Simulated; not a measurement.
# Ge: the cost of one run

Program: an electronic-structure code. Level of theory: DFT r2SCAN, scalar-relativistic, plane waves, PAW. These are calculated values, not measurements.

1 further run of the same task is left out (set aside as unsound or not needed).

**1. Starting point**

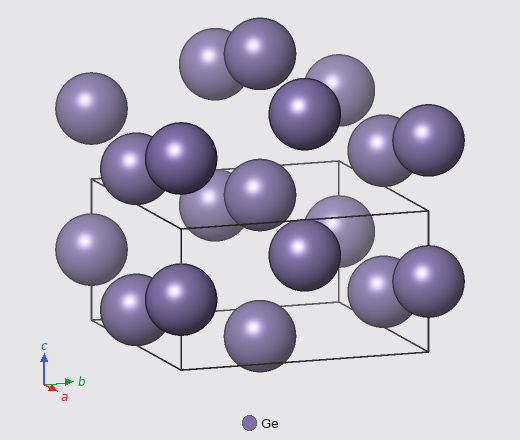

Start, viewed slightly off an axis; germanium purple. 1×1×2 cells are drawn. Atoms on the faces are drawn again on the opposite ones. The cell drawn here is the conventional one.

Coordinates:

```cif
data_structure
_symmetry_space_group_name_H-M 'P 1'
_symmetry_Int_Tables_number 1
_cell_length_a 3.9027
_cell_length_b 3.9027
_cell_length_c 3.9027
_cell_angle_alpha 97.490
_cell_angle_beta 97.490
_cell_angle_gamma 137.670
_cell_volume 37.33
loop_
_atom_site_label
_atom_site_type_symbol
_atom_site_fract_x
_atom_site_fract_y
_atom_site_fract_z
_atom_site_occupancy
Ge1 Ge 0.25000 0.75000 0.50000 1
Ge2 Ge 0.50000 0.50000 0.00000 1
```

It goes back to an entry of the Materials Project, which need not be the stable form.

This cell was relaxed beforehand with the same method: volume 18.66 Å³/atom, gap on the mesh none (metal).

**2. Zero of energy**

Reference values: F = -8605.0861 eV; pressure -0.01 GPa; largest force 0.000 eV/Å; gap on the mesh none (metal). It was computed beforehand with the settings of the runs below.

**3. The disturbance**

All atoms moved at random, sigma 0.05 Å a component. Displacements in the unstrained cell, with the mean shift removed:

```
atom  ux (Å)  uy (Å)  uz (Å)
 Ge1  -0.004  -0.060   0.002
 Ge2   0.004   0.060  -0.002
```

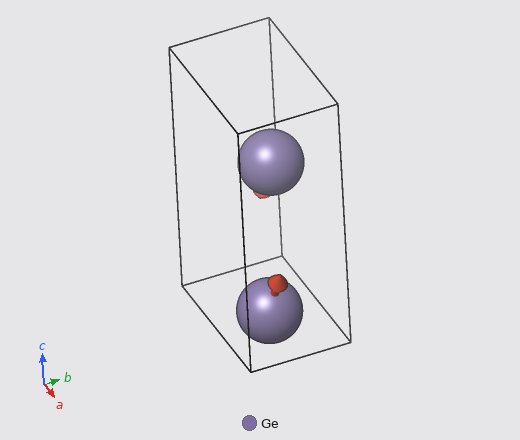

The displacements as arrows, enlarged. Each atom of the cell is drawn once.

**4. The disturbed cell, one point**

Input file input.yaml:

```yaml
crystal:
  lattice:
    - [-2.573490222, 2.573490222, 1.4090864228]
    - [2.573490222, -2.573490222, 1.4090864228]
    - [2.573490222, 2.573490222, -1.4090864228]
  atoms:
    - { symbol: Ge, position: [0.2389308203, 0.7499339132, 0.487539898] }
    - { symbol: Ge, position: [0.5110691797, 0.5000660868, 0.012460102] }
basis:
  ecutwfc: 500
kpoints:
  mp_grid: { grid: [14, 14, 14] }
hamiltonian:
  xc: r2scan
scf:
  occupations: { method: gaussian, width: 0.15 }
output:
  forces: true
  stress: true
  eigenvalues: true
  write_density: true
  write_potential: true
  elf: true
  volumetric_format: npy
```

Launch:

```
dft run input.yaml --threads 2 --pin off --max-ram 5120MiB --backend cpu --events-out ev --progress --plain --runs-dir out
```

**Question.** How long does this run take on 2 threads of Intel Xeon 6975P-C (Granite Rapids), shared host, and how much memory does it need?

About 29 s, with a peak of 1.2 GiB.
